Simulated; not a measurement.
# Bilayer GaSe: surface electronic structure, part 2 of 4

How far below the vacuum do the levels of bilayer GaSe lie, and where along the normal do they sit?

What experiments report for this system:
- Band energy, valence band maximum against Fermi level, 3 tetralayers: -1.3 eV (ARPES, 60 eV photons; MBE grown on bilayer graphene; 300 K; relative to Fermi level, so depends on doping and band alignment with the graphene substrate). “Tunable Quasiparticle Band Gap in Few Layer GaSe/graphene Van der Waals Heterostructures”, 2017, arxiv:1707.01288.

DFT, PBEsol, plane-wave PAW, default files, scalar-relativistic.

So far, gap on the k-mesh (eV): step 2 (relaxing the atoms) 1.53.

### 3. Bands by layer (continued)

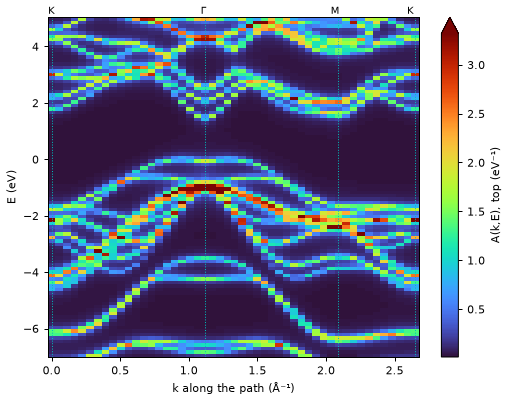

A(k,E), top over k along the path and E. Zero: valence-band maximum.

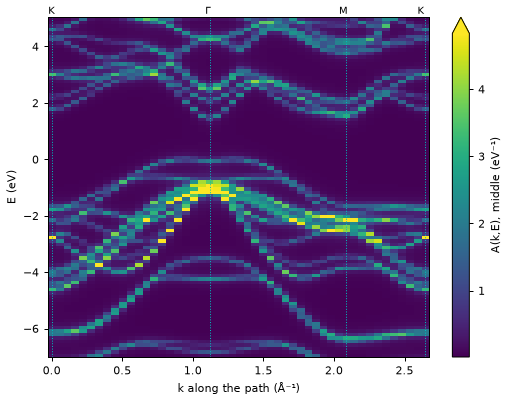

A(k,E), middle over k along the path and E. Zero: valence-band maximum.

Peaks of A(k,E) at the labelled points: for each region the eleven nearest the zero at most, each over 6 % of that point's highest, and the highest may be left out; weight and spread sum the levels within three half widths or 0.3 eV, so near peaks share levels. Peaks of the spectral function, the first 40 of 99 rows:

| point | weight on | E (eV) | A (1/eV) | weight near the peak | rms spread of levels (eV) |
| --- | --- | --- | --- | --- | --- |
| K | total | -4.59 | 6.95 | 2 | 0.091 |
| K | total | -4.41 | 7.112 | 3 | 0.192 |
| K | total | -4.13 | 7.113 | 3 | 0.188 |
| K | total | -3.95 | 6.965 | 2 | 0.086 |
| K | total | -2.77 | 12.88 | 2 | 0 |
| K | total | -2.17 | 12.62 | 2 | 0 |
| K | total | -1.75 | 12.89 | 2 | 0 |
| K | total | 1.79 | 6.48 | 1 | 0 |
| K | total | 2.21 | 6.453 | 1 | 0 |
| K | total | 3.03 | 12.37 | 2 | 0 |
| K | total | 4.29 | 12.92 | 2 | 0 |
| K | top | -4.59 | 0.968 | 0.431 | 0.082 |
| K | top | -4.41 | 2.11 | 0.807 | 0.179 |
| K | top | -4.13 | 2.548 | 0.876 | 0.176 |
| K | top | -3.95 | 1.438 | 0.568 | 0.081 |
| K | top | -2.77 | 2.293 | 0.353 | 0 |
| K | top | -2.17 | 4.415 | 0.706 | 0 |
| K | top | -1.75 | 2.898 | 0.446 | 0 |
| K | top | 1.79 | 1.359 | 0.208 | 0 |
| K | top | 2.21 | 1.801 | 0.281 | 0 |
| K | top | 3.03 | 3.044 | 0.492 | 0 |
| K | top | 4.29 | 3.311 | 0.512 | 0 |
| K | middle | -4.59 | 3.82 | 0.841 | 0.085 |
| K | middle | -4.41 | 2.028 | 1.052 | 0.181 |
| K | middle | -4.13 | 1.68 | 0.962 | 0.193 |
| K | middle | -3.95 | 3.228 | 0.697 | 0.079 |
| K | middle | -2.77 | 5.048 | 0.788 | 0 |
| K | middle | -2.17 | 1.93 | 0.296 | 0 |
| K | middle | -1.75 | 4.489 | 0.702 | 0 |
| K | middle | 1.79 | 1.507 | 0.233 | 0 |
| K | middle | 2.21 | 0.996 | 0.152 | 0 |
| K | middle | 3.03 | 3.533 | 0.572 | 0 |
| K | middle | 4.29 | 2.553 | 0.392 | 0 |
| Γ | total | -4.23 | 6.42 | 1 | 0 |
| Γ | total | -3.53 | 6.368 | 1 | 0 |
| Γ | total | -1.15 | 15.52 | 9 | 0.098 |
| Γ | total | -0.97 | 25.68 | 9 | 0.098 |
| Γ | total | -0.07 | 6.45 | 1 | 0 |
| Γ | total | 1.47 | 6.41 | 1 | 0 |
| Γ | total | 2.07 | 6.475 | 1 | 0 |

The DOS has structure finer than the step of the table below, so its rows give means over 2 eV, whole bins alone (the curve runs from -16.8 to 4.98 eV). Peaks (eV: height): total -14.6: 84.2; Se 4p -6.1: 2.04, -3.9: 3.61, -2.1: 7.23, 2.9: 2.24; Ga 4p -2.1: 1.92, 2.4: 2.45, 4.2: 4.68, 4.9: 5.49; Se 4s -14.8: 2.28, -12.3: 6.19; Ga 4s -7.1: 3.00, -6.6: 2.21, -4.3: 0.554, 2.9: 2.27.

DOS against E, zero at the valence-band maximum; means over each step; values in states/eV/cell:

| E (eV) | total | Se 4p | Ga 4p | Se 4s | Ga 4s | Ga 3d |
| --- | --- | --- | --- | --- | --- | --- |
| -14 | 20.6 | 0.0754 | 0.256 | 1.05 | 0.194 | 19.0 |
| -12 | 2.76 | 0.0247 | 0.420 | 1.88 | 0.110 | 0.321 |
| -10 | 0 | 0 | 0 | 0 | 0 | 0 |
| -8 | 0.776 | 0.263 | 0.0335 | 0.0203 | 0.451 | 0.00330 |
| -6 | 2.61 | 0.976 | 0.379 | 0.194 | 1.03 | 0.00992 |
| -4 | 3.36 | 2.03 | 0.904 | 0.117 | 0.269 | 0.0143 |
| -2 | 6.33 | 4.60 | 1.37 | 0.0892 | 0.191 | 0.0325 |
| 0 | 0.932 | 0.637 | 0.201 | 0.00996 | 0.0591 | 0.00404 |
| 2 | 3.30 | 1.07 | 1.07 | 0.167 | 0.762 | 0.00786 |

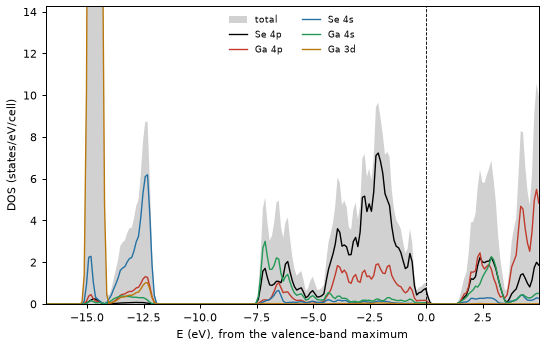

DOS, plotted against E. The peaks of deep states run off the scale.

Sums over each group's atoms; a table of it gives point samples, which can step over narrow peaks. The DOS of the group by E, zero at the valence-band maximum; 7 of 13 lines; values in states/eV:

| E (eV) | other layers: Se 4p | layer 1: Se 4p | other layers: Se 4s | other layers: Ga 4p | other layers: Ga 4s | layer 3: Ga 4p | layer 2: Ga 4p |
| --- | --- | --- | --- | --- | --- | --- | --- |
| -16 | 0 | 0 | 0 | 0 | 0 | 0 | 0 |
| -14 | 0.00479 | 0.00129 | 0.254 | 0.0189 | 0.0553 | 0.0152 | 0.00364 |
| -12 | 0.00154 | 6.8e-4 | 0.420 | 0.0573 | 0.00434 | 0.0216 | 0.0357 |
| -10 | 0 | 0 | 0 | 0 | 0 | 0 | 0 |
| -8 | 0 | 0 | 0 | 0 | 0 | 0 | 0 |
| -6 | 1.06 | 0.361 | 0.0597 | 0.197 | 0.479 | 0.104 | 0.0930 |
| -4 | 2.54 | 0.557 | 0.112 | 0.757 | 0.164 | 0.424 | 0.333 |
| -2 | 5.12 | 1.52 | 0.111 | 0.813 | 0.0866 | 0.490 | 0.323 |
| 0 | 0.422 | 0.129 | 0.0109 | 0.0676 | 0.0243 | 0.0434 | 0.0242 |
| 2 | 0.832 | 0.284 | 0.191 | 0.708 | 0.299 | 0.375 | 0.333 |
| 4 | 0.610 | 0.225 | 0.181 | 1.40 | 0.116 | 0.694 | 0.703 |

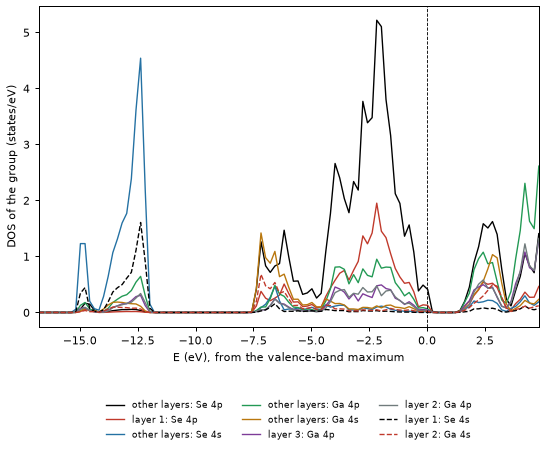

DOS of the group, plotted against E.

Simulated valence spectra by photon energy, shown to 13 eV, since a deeper line would dwarf them at some energies; the 100 % can be that line's tail at the edge; this run's widths, added to any smearing of the DOS itself: Gaussian 0.45 eV, Lorentzian 0.2 eV plus 0.05 an eV of depth. The intensity by binding energy, zero at the valence-band maximum; values in % of the maximum within 13 eV:

| binding energy (eV) | 21.2 eV | 40.8 eV | 60 eV | 1486.7 eV | 8047.8 eV |
| --- | --- | --- | --- | --- | --- |
| 0 | 10.7 | 11.0 | 3.00 | 9.34 | 5.65 |
| 2 | 98.2 | 97.4 | 19.3 | 76.1 | 43.8 |
| 4 | 42.9 | 42.9 | 11.6 | 40.4 | 28.2 |
| 6 | 20.8 | 29.0 | 12.7 | 30.2 | 30.3 |
| 8 | 3.04 | 7.04 | 6.48 | 8.76 | 7.51 |
| 10 | 0.589 | 6.50 | 10.2 | 9.16 | 5.32 |
| 12 | - | 35.7 | 52.1 | 58.0 | 61.5 |

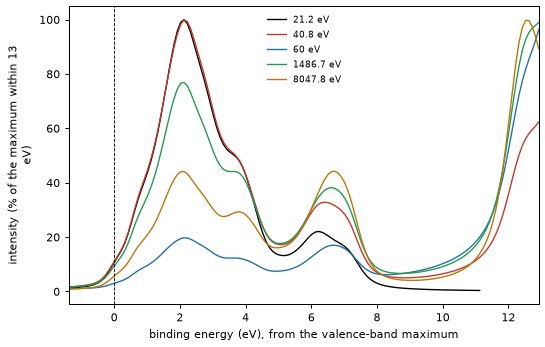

Intensity, plotted against binding energy.

Maxima picked by a test of local sharpness, so broad peaks and shoulders can be missing; peaks within 0.45 eV of a curve's cut are left out. Valence peaks, by row:

| photon energy (eV) | binding energy (eV) | height (% of the maximum within 13 eV) | main shell | its share (%) |
| --- | --- | --- | --- | --- |
| 21.2 | 6.198 | 22.09 | Se 4p | 93.78 |
| 21.2 | 2.098 | 100 | Se 4p | 95.74 |
| 40.8 | 14.65 | 352.1 | Ga 3d | 97.52 |
| 40.8 | 6.398 | 32.84 | Se 4p | 57.43 |
| 40.8 | 2.148 | 100 | Se 4p | 92.77 |
| 60 | 14.65 | 670.4 | Ga 3d | 98.81 |
| 60 | 6.698 | 17.03 | Ga 4s | 46.12 |
| 60 | 2.148 | 19.77 | Se 4p | 73.16 |
| 1487 | 14.65 | 471.5 | Ga 3d | 96.62 |
| 1487 | 6.598 | 38.22 | Ga 4s | 41.38 |
| 1487 | 2.098 | 77.05 | Se 4p | 84.85 |
| 8048 | 14.65 | 56.6 | Ga 3d | 53.66 |
| 8048 | 12.55 | 100 | Se 4s | 92.8 |
| 8048 | 6.698 | 44.27 | Ga 4s | 60.95 |
| 8048 | 3.798 | 29.33 | Se 4p | 55.36 |
| 8048 | 2.098 | 44.19 | Se 4p | 76.06 |

The planar mean, electrostatic potential oscillates, so the rows of the table below give means over windows of 2 Å about each position, cut where the curve ends. Its maxima inside the range that stand out by 2 % of the span (Å: eV): 10.0: 2.43, 13.9: 4.41, 17.8: 2.43. Its minima: 8.2: -6.65, 11.7: -6.71, 16.0: -6.71, 19.5: -6.65.

From the valence-band maximum. Table of planar mean, electrostatic potential by z; means over each step:

| z (Å) | planar mean, electrostatic potential (eV) |
| --- | --- |
| 0 | 5.38 |
| 2 | 5.38 |
| 4 | 5.37 |
| 6 | 4.23 |
| 8 | -4.32 |
| 10 | -0.400 |
| 12 | -4.40 |
| 14 | 2.17 |
| 16 | -4.59 |
| 18 | -0.568 |
| 20 | -3.65 |
| 22 | 4.84 |
| 24 | 5.38 |
| 26 | 5.38 |

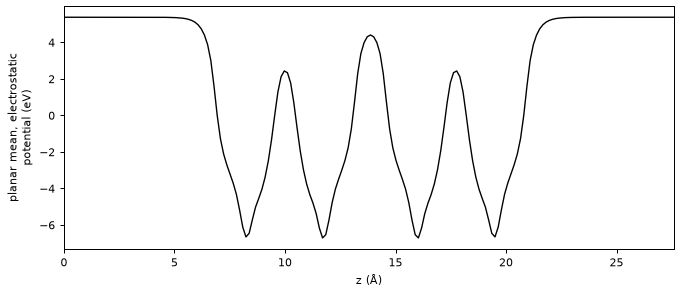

Planar mean, electrostatic potential, plotted against z.

The intensity has structure finer than the step of the table below, so its rows give means over 2 eV, whole bins alone (the curve runs from -16.8 to 1.38 eV). Peaks (eV: height): Se K-beta valence -2.3: 100.0; Se K-beta valence, E along x -2.4: 91.0; Se K-beta valence, E along y -2.4: 91.0; Se K-beta valence, E along z -2.1: 119; Se L3-N1 -12.6: 99.9.

Shapes are the site's partial DOS without matrix elements, which overweights lines from ligand s bands. The intensity by emission energy less the core level's binding energy, zero at the valence-band maximum; means over each step; 7 of 10 lines; values in % of the unpolarised maximum:

| emission energy less the core level's binding energy (eV) | Se K-beta valence | Se K-beta valence, E along x | Se K-beta valence, E along y | Se K-beta valence, E along z | Se L3-N1 | Ga K-beta valence | Ga K-beta valence, E along x |
| --- | --- | --- | --- | --- | --- | --- | --- |
| -14 | 3.45 | 3.57 | 3.57 | 3.21 | 57.0 | 22.0 | 23.1 |
| -12 | 4.35 | 4.60 | 4.60 | 3.84 | 70.6 | 25.5 | 28.8 |
| -10 | 7.09 | 7.74 | 7.74 | 5.81 | 13.5 | 11.7 | 11.4 |
| -8 | 17.8 | 20.4 | 20.4 | 12.5 | 7.39 | 17.7 | 12.2 |
| -6 | 36.7 | 40.8 | 40.8 | 28.6 | 9.89 | 37.1 | 25.1 |
| -4 | 68.8 | 66.6 | 66.6 | 73.2 | 7.57 | 73.9 | 70.9 |
| -2 | 92.3 | 83.2 | 83.2 | 111 | 5.46 | 91.9 | 84.1 |
| 0 | 42.3 | 34.4 | 34.4 | 58.1 | 1.89 | 37.3 | 26.1 |

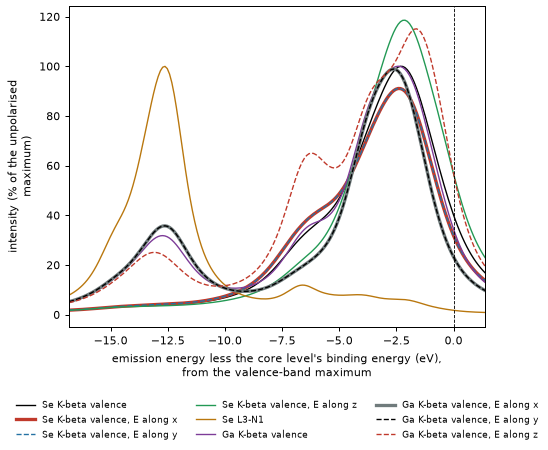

Intensity against emission energy less the core level's binding energy.

Shapes are the site's partial DOS without matrix elements, which overweights lines from ligand s bands. Emission peaks, by row:

| line | energy (eV) | height (%) |
| --- | --- | --- |
| Se K-beta valence | -2.298 | 100 |
| Se K-beta valence, E along x | -2.398 | 91.06 |
| Se K-beta valence, E along y | -2.398 | 91.06 |
| Se K-beta valence, E along z | -2.148 | 118.6 |
| Se L3-N1 | -12.65 | 100 |
| Se L3-N1 | -6.598 | 11.89 |
| Ga K-beta valence | -12.75 | 31.81 |
| Ga K-beta valence | -2.398 | 100 |
| Ga K-beta valence, E along x | -12.65 | 35.75 |
| Ga K-beta valence, E along x | -2.648 | 98.86 |
| Ga K-beta valence, E along y | -12.65 | 35.75 |
| Ga K-beta valence, E along y | -2.648 | 98.86 |
| Ga K-beta valence, E along z | -13.1 | 25.06 |
| Ga K-beta valence, E along z | -6.198 | 65.03 |
| Ga K-beta valence, E along z | -1.648 | 115.1 |
| Ga L3-N1 | -13.15 | 17.84 |
| Ga L3-N1 | -6.748 | 100 |

Broadened DOS, unweighted empty DOS against E, zero at the valence-band maximum; read off at these points:

| E (eV) | broadened DOS, unweighted empty DOS (states/eV/cell) |
| --- | --- |
| 0.50 | 8.9e-6 |
| 1.00 | 0.0150 |
| 1.50 | 0.677 |
| 2.00 | 3.46 |
| 2.50 | 5.85 |
| 2.73 | 6.05 |
| 3.00 | 5.02 |
| 3.50 | 1.84 |
| 4.00 | 4.99 |

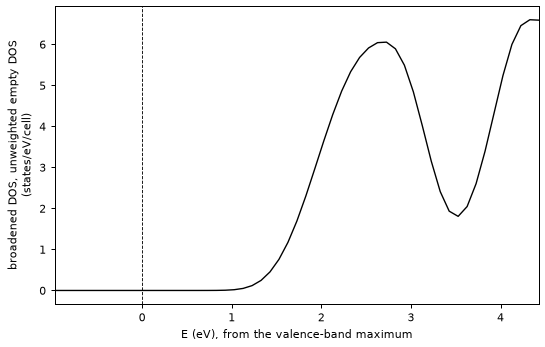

Broadened DOS, unweighted empty DOS against E.

Recipe: projected DOS times atomic cross section and asymmetry factor (linear light, 30° from the polarisation), occupied states only, Fermi edge at 300 K, a Lorentzian width of 0.2 eV growing by 0.05 eV per eV of binding energy, and a resolution of 0.45 eV. Each atom is damped by exp[−depth/(λ cos θ)], θ = 60° from the normal, λ from the universal curve. Curves are cut 10 eV under the photon energy, above any shell that the free atom's threshold puts out of reach, or at the lower edge of the window: 11.2 eV at 21.2 eV, 16.8 eV at 40.8 eV, 16.8 eV at 60 eV, 16.8 eV at 1486.7 eV and 16.8 eV at 8047.8 eV. Matrix elements of the solid and inelastic losses aren't modelled, nor non-dipole terms, which matter above 3 keV.

Share of each shell in the spectrum's area (%), by photon energy:

| shell | 21.2 eV | 40.8 eV | 60 eV | 1486.7 eV | 8047.8 eV |
| --- | --- | --- | --- | --- | --- |
| Se 4s | 0.0 | 6.9 | 5.8 | 11.5 | 49.6 |
| Se 4p | 94.7 | 28.2 | 3.3 | 16.6 | 20.9 |
| Ga 4s | 0.1 | 3.0 | 1.8 | 4.1 | 16.6 |
| Ga 4p | 5.2 | 1.7 | 0.3 | 2.1 | 2.2 |
| Ga 3d | 0.0 | 60.3 | 88.7 | 65.7 | 10.7 |

Cross sections used, in Mb an electron:

| shell | 21.2 eV | 40.8 eV | 60 eV | 1486.7 eV | 8047.8 eV |
| --- | --- | --- | --- | --- | --- |
| Se 4s | - | 0.075 | 0.091 | 0.0011 | 3.3e-5 |
| Se 4p | 2.0 | 0.14 | 0.044 | 6.9e-4 | 7.5e-6 |
| Ga 4s | 0.0091 | 0.067 | 0.060 | 5.8e-4 | 1.6e-5 |
| Ga 4p | 0.35 | 0.035 | 0.013 | 2.1e-4 | 1.9e-6 |
| Ga 3d | - | 0.40 | 0.76 | 0.0015 | 2.2e-6 |

Regions along c: top from 17.7 to 24.1 Å, middle from 11.5 to 16.2 Å.

States with weight above 0.08 nearest the zero at K of the zone, within the window kept, -7.2 to 5.0 eV (levels that the program groups as degenerate share a row):

| E (eV) | weight, total | weight, top | weight, middle |
| --- | --- | --- | --- |
| -4.41 | 1.00 | 0.31 | 0.27 |
| -4.12 | 1.00 | 0.38 | 0.21 |
| -3.95 | 1.00 | 0.19 | 0.48 |
| -2.77 | 2.00 | 0.35 | 0.79 |
| -2.18 | 2.00 | 0.71 | 0.30 |
| -1.75 | 2.00 | 0.45 | 0.70 |
| 1.79 | 1.00 | 0.21 | 0.23 |
| 2.21 | 1.00 | 0.28 | 0.15 |
| 3.02 | 2.00 | 0.49 | 0.57 |
| 4.29 | 2.00 | 0.51 | 0.39 |

States with weight above 0.08 nearest the zero at Γ of the zone, within the window kept, -7.2 to 5.0 eV (levels that the program groups as degenerate share a row):

| E (eV) | weight, total | weight, top | weight, middle |
| --- | --- | --- | --- |
| -1.14 | 2.00 | 0.11 | 1.54 |
| -1.01 | 2.00 | 0.64 | 0.61 |
| -0.98 | 1.00 | 0.24 | 0.32 |
| -0.93 | 2.00 | 0.89 | 0.21 |
| -0.86 | 2.00 | 0.36 | 1.11 |
| -0.06 | 1.00 | 0.29 | 0.30 |
| 1.47 | 1.00 | 0.27 | 0.34 |
| 2.08 | 1.00 | 0.28 | 0.30 |
| 2.46 | 1.00 | 0.15 | 0.53 |
| 2.57 | 1.00 | 0.27 | 0.36 |

States with weight above 0.08 nearest the zero at M of the zone, within the window kept, -7.2 to 5.0 eV (levels that the program groups as degenerate share a row):

| E (eV) | weight, total | weight, top | weight, middle |
| --- | --- | --- | --- |
| -2.38 | 1.00 | 0.32 | 0.27 |
| -2.21 | 1.00 | 0.41 | 0.16 |
| -2.15 | 1.00 | 0.10 | 0.51 |
| -2.08 | 1.00 | 0.18 | 0.53 |
| -1.94 | 1.00 | 0.34 | 0.16 |
| -1.64 | 1.00 | 0.25 | 0.26 |
| 1.55 | 1.00 | 0.19 | 0.47 |
| 1.65 | 1.00 | 0.23 | 0.27 |
| 2.00 | 1.00 | 0.35 | 0.14 |
| 2.08 | 1.00 | 0.26 | 0.33 |

The largest force component on a free atom is 0.090 eV/Å. The relaxation held a dispersion term that this run leaves out, so the two needn't agree; the term doesn't enter the levels.

Cost of the run (SCF, states at listed k-points and DOS, PBEsol, GaSe, 8 atoms, k-mesh 12×12×1, cutoff 420 eV): 38 s of wall time on 4 threads of Intel Xeon at 2.50GHz (Skylake/Cascade Lake), shared host.

(Continued in part 3 of 4.)

[Hosts, paths, dates, database ids (printed as entryN), source tags and the programs' standing remarks are cut or masked in the printed files.]

[Maps of the electrostatic potential energy from the program leave out the sawtooth potential of an applied field or a dipole correction, so their vacuum need not be flat; work functions include it.]
